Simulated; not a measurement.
# TiMo2Si6: single-point calculation

- system: TiMo2Si6 (C222, 9 atoms in the cell)
- method: DFT LDA, scalar-relativistic, plane waves, PAW, no spin polarisation

The structure derives from a Materials Project entry. Figures and captions count atoms from 1; the log counts them from 0 in places.

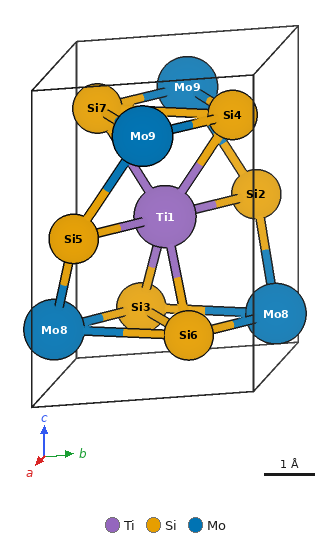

Figure 1. The structure (ball-and-stick view of the cell of the calculation, seen slightly off an axis; atoms are numbered from 1 in the order of the input). Near neighbours in the crystal (not all of them lie inside the picture): Ti has 10 Si at 2.56 to 2.77 Å; Si has 2 Mo at 2.57 Å, 5 Si at 2.51 to 2.79 Å and 3 Ti at 2.68 to 2.77 Å; Si has 4 Mo at 2.57 to 2.75 Å, 5 Si at 2.51 to 2.77 Å and 1 Ti at 2.56 Å; Mo has 10 Si at 2.57 to 2.75 Å.

### The input
```yaml
crystal:
  lattice:
    - [2.355978, -4.044952, 0.0]
    - [2.355978, 4.044952, 0.0]
    - [0.0, 0.0, 6.487054]
  atoms:
    - { symbol: Ti, position: [0.5, 0.5, 0.5] }
    - { symbol: Si, position: [0.157742, 0.842258, 0.5] }
    - { symbol: Si, position: [0.159973, 0.324583, 0.168826] }
    - { symbol: Si, position: [0.675417, 0.840027, 0.831174] }
    - { symbol: Si, position: [0.842258, 0.157742, 0.5] }
    - { symbol: Si, position: [0.840027, 0.675417, 0.168826] }
    - { symbol: Si, position: [0.324583, 0.159973, 0.831174] }
    - { symbol: Mo, position: [0.5, 0.0, 0.168105] }
    - { symbol: Mo, position: [0.0, 0.5, 0.831895] }
basis:
  ecutwfc: 420
  fft_grid_basis: typed
kpoints:
  mp_grid: { grid: [8, 8, 6] }
hamiltonian:
  xc: lda
  pseudopotentials: { kind: paw }
scf:
  occupations: { method: gaussian, width: 0.05 }
output:
  forces: true
  stress: true
  eigenvalues: true
  bader: true
  write_density: true
  volumetric_format: npy
```

Launched with:
```bash
dft run input.yaml --threads 2 --pin off --max-ram 4096MiB --backend cpu --events-out ev --progress --plain --runs-dir out
```

### The program's output
```
Engine: dft, aarch64-unknown-linux-gnu
Pseudopotentials: kind: paw
Pseudopotential: Ti, paw, valence charge 12, recommended cutoff 420 eV (normal), Ti.paw
Pseudopotential: Si, paw, valence charge 4, recommended cutoff 420 eV (normal), Si.paw
Pseudopotential: Mo, paw, valence charge 14, recommended cutoff 420 eV (normal), Mo.paw
Functional definition: SPW92
  exchange = slater_x
  correlation = pw_c
Crystal: 9 atoms, lattice volume = 123.641 Å³
Basis set: ecut = 420 eV, 2407 PW (Γ)
Bands: 41, of which v1, the nominal top of the filled ones, is band 32 counted from 1 (31 counted from 0)
Symmetry: 4 space group operations
Space group: C222 (ITA 21), of the structure as read, at distance tolerance 5.0e-5 Å
k-points: 84 of 384 (time reversal used)
Non-local potential: Ti, projectors of the file, l = 0: 3, l = 1: 2, l = 2: 3, l = 3: 1
Non-local potential: Si, projectors of the file, l = 0: 2, l = 1: 2, l = 2: 2
Non-local potential: Mo, projectors of the file, l = 0: 3, l = 1: 2, l = 2: 2, l = 3: 1
PAW form: soft (Blöchl's): semilocal exchange-correlation on the pseudo side does not see the compensation charge
PAW frozen core: Ti, regenerated for the run's functional, and the local potential with it (the file was generated under x = pbe(κ = 0.804, μ = 0.2195149727645171), c = pbe(β = 0.06672455060314922))
PAW frozen core: Si, regenerated for the run's functional, and the local potential with it (the file was generated under x = pbe(κ = 0.804, μ = 0.2195149727645171), c = pbe(β = 0.06672455060314922))
PAW frozen core: Mo, regenerated for the run's functional, and the local potential with it (the file was generated under x = pbe(κ = 0.804, μ = 0.2195149727645171), c = pbe(β = 0.06672455060314922))
PAW one-centre angular grid: Ti, 590 points (default); XC on 64 Gauss nodes
PAW one-centre angular grid: Si, 110 points (default); XC on 64 Gauss nodes
PAW one-centre angular grid: Mo, 590 points (default); XC on 64 Gauss nodes
Initial density: superposition of atomic densities (neutral atoms: chi_scale 0, normalization atom), corrected by the library's trained network
Initial wavefunctions: pseudopotential atomic-orbital guess
Functional: x = slater, c = lda
SCF iter   1: F=—  HF=-15793.237653 eV  |F-HF|=—  |Δ(HF+E_count)|=         —  Δρ=8.76e-3  dr2=6.70e-2  ethr=1.77e-3  ⟨swp⟩=6.7  Hψ=14786  notcnv=0  defer=12
preconditioner: auto → Kerker (q_TF=auto, 2.445 Å⁻¹)  [metal: Δε(μ)=0.022 eV  Ē_g=6.797 eV  σ=0.050 eV  W_gap=0.24  n_scr=22 (ndim 8)  ℏωp=21.1 eV  f_vac=0.000  D(μ)=2.59/eV (n_scr^D=22)]
SCF iter   2: F=—  HF=-15793.226960 eV  |F-HF|=—  |Δ(HF+E_count)|=   1.07e-2  Δρ=4.78e-3  dr2=2.04e-2  ethr=1.05e-4  ⟨swp⟩=1.2  Hψ=4144  notcnv=0  defer=79
SCF iter   3: F=—  HF=-15793.222115 eV  |F-HF|=—  |Δ(HF+E_count)|=   4.84e-3  Δρ=6.18e-4  dr2=6.13e-4  ethr=3.19e-5  ⟨swp⟩=2.6  Hψ=4719  notcnv=0  defer=79
SCF iter   4: F=—  HF=-15793.221956 eV  |F-HF|=—  |Δ(HF+E_count)|=   1.59e-4  Δρ=1.58e-4  dr2=2.84e-5  ethr=9.57e-7  ⟨swp⟩=2.2  Hψ=4517  notcnv=0  defer=79
SCF iter   5: F=—  HF=-15793.221955 eV  |F-HF|=—  |Δ(HF+E_count)|=   8.31e-7  Δρ=3.22e-5  dr2=1.17e-6  ethr=4.43e-8  ⟨swp⟩=2.5  Hψ=5295  notcnv=0  defer=79
SCF iter   6: F=-15793.221955 eV  HF=-15793.221955 eV  |F-HF|=2.49e-8  |Δ(HF+E_count)|=   2.92e-7  Δρ=6.57e-6  dr2=5.33e-8  ethr=1.56e-10  ⟨swp⟩=10.3  Hψ=15542  notcnv=0
SCF 1 converged in 6 iterations: F = -15793.221955 eV  dr2 = 5.33e-8
  greatest PAW one-centre occupation: 0.999 electrons in one spin orbital (limit 2), on the Mo atom at site 8 (counted from 0), in its partial waves of l = 0
SCF converged after 6 iterations
Free energy (F): -15793.221955 eV
Harris-Foulkes:  -15793.221955 eV  (|F-HF|=2.49e-8)
Internal energy: -15793.218592 eV  (E = F + TS)
E sigma→0 (E₀):  -15793.220274 eV
Entropy (-TS):   -0.003363 eV (-0.374 meV/atom)
Fermi energy:    14.571501 eV
--- Per-component energies (eV) ---
  E_band       = -226.342018
  E_kinetic    = 1420.891463
  E_local      = -3359.699840  (includes V_loc(G=0)·N_el)
  E_nonlocal   = 464.631583
  E_hartree    = 1305.111986
  E_xc         = -802.802760
  E_vxc        = -878.183101  (∫ρ·V_xc dr)
  E_paw        = -10094.550600  (= ΣΔE_a)
  E_vpaw       = -484.207795  (= ΣTr[D̂ρ^β])
  E_aug_tail   = 0.000204  (compensation charges beyond the density's cutoff)
  E_ewald      = -4728.578195
  E_core_change = 1.777567  (= ΣΔE_core)
  E_smearing   = -0.003363  (= −TS)
  E_closure    = -0.000000  (closes the sum)
  Σ components = -15793.221955   (vs F -15793.221955, Δ=0.00e0)
--- Forces (eV/Å), atoms counted from 1 ---
  atom   1  Ti     0.00000000     0.00000000     0.00000000
  atom   2  Si     0.00000000    -0.01837257     0.00000000
  atom   3  Si     0.07921684     0.03872235    -0.03615475
  atom   4  Si    -0.07921684     0.03872235     0.03615475
  atom   5  Si     0.00000000     0.01837257     0.00000000
  atom   6  Si    -0.07921684    -0.03872235    -0.03615475
  atom   7  Si     0.07921684    -0.03872235     0.03615475
  atom   8  Mo     0.00000000     0.00000000    -0.00936967
  atom   9  Mo     0.00000000    -0.00000000     0.00936967
  max |Σ_I F_I| component: 8.67e-19 eV/Å
--- Stress (GPa, compression-positive) ---
       -7.942776       0.000000       0.000000
        0.000000      -7.322419       0.000000
        0.000000       0.000000      -8.374551
  P = ⅓ Tr σ = -7.8799 GPa (-78.799 kbar)
--- Band table (eV; the first three rows and the last of 84) ---
  k-point 0: bands = ["-46.1748", "-46.1576", "-41.2330", "-20.4779", "-20.4099", "-20.3830", "-20.3765", "-20.3581", "-20.2916", "-17.9746", "-17.8710", "-17.8062", "1.3354", "4.3793", "4.6641", "8.1250", "8.7580", "8.8415", "8.8583", "8.9227", "9.9590", "10.5247", "10.8754", "11.2903", "11.7294", "11.7680", "11.8479", "12.0331", "12.2692", "12.3651", "12.8751", "13.1529", "14.8129", "16.9960", "17.1017", "17.3477", "17.3990", "17.5367", "17.5990", "17.8014", "17.8444"]
  k-point 1: bands = ["-46.1748", "-46.1576", "-41.2330", "-20.4776", "-20.4097", "-20.3833", "-20.3763", "-20.3582", "-20.2919", "-17.9746", "-17.8710", "-17.8062", "1.4382", "3.6565", "5.4060", "8.2057", "8.5311", "8.7403", "9.1167", "9.2013", "9.9176", "9.9428", "10.4997", "10.9662", "11.6948", "11.9210", "11.9739", "12.2644", "12.4950", "12.8201", "12.8528", "13.1155", "14.9958", "17.1157", "17.1305", "17.3349", "17.4001", "17.4006", "17.5203", "17.5701", "17.7602"]
  k-point 2: bands = ["-46.1747", "-46.1577", "-41.2330", "-20.4770", "-20.4093", "-20.3839", "-20.3759", "-20.3584", "-20.2925", "-17.9748", "-17.8710", "-17.8062", "1.7411", "2.8859", "6.2152", "8.3575", "8.4220", "8.5671", "9.0123", "9.4148", "9.8172", "9.8296", "10.0533", "10.5196", "11.5399", "12.0386", "12.1112", "12.2447", "12.6098", "12.7927", "13.0533", "13.9753", "15.2382", "17.0513", "17.2179", "17.2341", "17.3403", "17.4517", "17.5489", "17.6573", "17.6831"]
  k-point 83: bands = ["-46.1744", "-46.1576", "-41.2329", "-20.4746", "-20.4130", "-20.3884", "-20.3865", "-20.3600", "-20.2932", "-17.9723", "-17.8760", "-17.8076", "3.7426", "4.0411", "4.4169", "5.1283", "6.8920", "8.4179", "8.8442", "9.3282", "9.6072", "10.3876", "11.2870", "11.6915", "11.8921", "12.1431", "12.2156", "13.1059", "13.1137", "13.2049", "13.2195", "13.6541", "14.9390", "16.0388", "16.0534", "16.7530", "16.7973", "17.0153", "17.4936", "17.5603", "17.6974"]
--- Bader charges: 9 sites ---
  site symbol  charge [e]  shift [e]
     0     Ti      1.0450     0.0059
     1     Si     -0.2562     0.0002
     2     Si     -0.1886     0.0001
     3     Si     -0.1886     0.0001
     4     Si     -0.2562     0.0002
     5     Si     -0.1886     0.0001
     6     Si     -0.1886     0.0001
     7     Mo      0.1110     0.0029
     8     Mo      0.1109     0.0029
  estimated error of the sums over rays = 1.1e-3 e
```

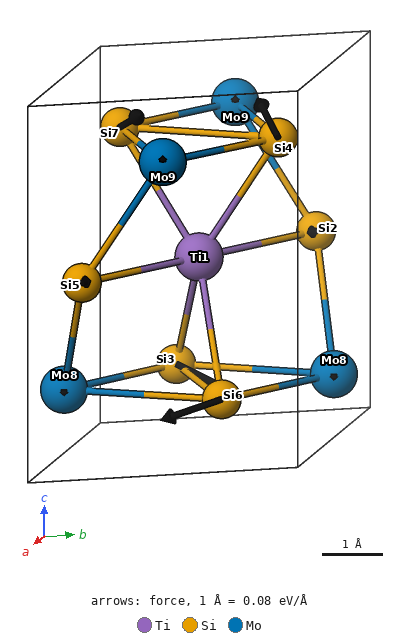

Figure 2. Forces on the atoms as black arrows (ball-and-stick view of the cell of the calculation, seen slightly off an axis; atoms are numbered from 1 in the order of the input). The largest act on Si3, Si4, Si6, Si7 (0.10 eV/Å). The geometry is not a stationary point of this energy.

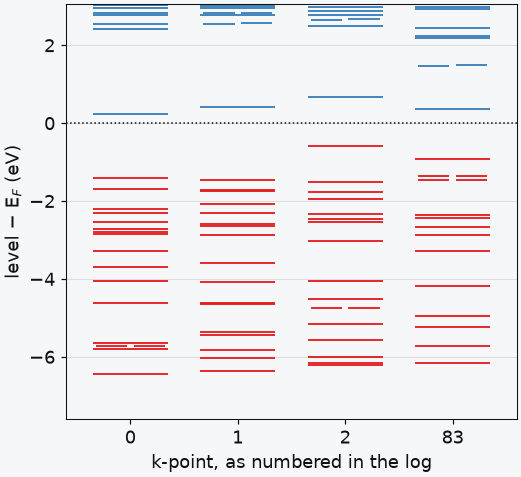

Figure 3. Kohn–Sham levels near the Fermi level (dotted) at the few k-points that the log prints; levels within 0.02 eV of each other stand side by side. The system is metallic on the full mesh.

### Summary

```tsv
quantity	value
outcome	converged
space group (tolerance 0.01 Å)	C222 (21)
electrons treated	64
free energy	−15793.2220 eV
Fermi energy	14.572 eV
gap on the k-point mesh	none (metallic)
pressure	−7.88 GPa
largest force (length of the vector)	0.095 eV/Å
hardware	2 threads of Arm Neoverse N1, 98 GiB of memory available, shared host
wall time	1.8 min (CPU time 3.6 min)
peak memory	0.56 GiB
```

### Remarks

The cell is under a tension of 7.9 GPa at this level, so it is not at its equilibrium volume.
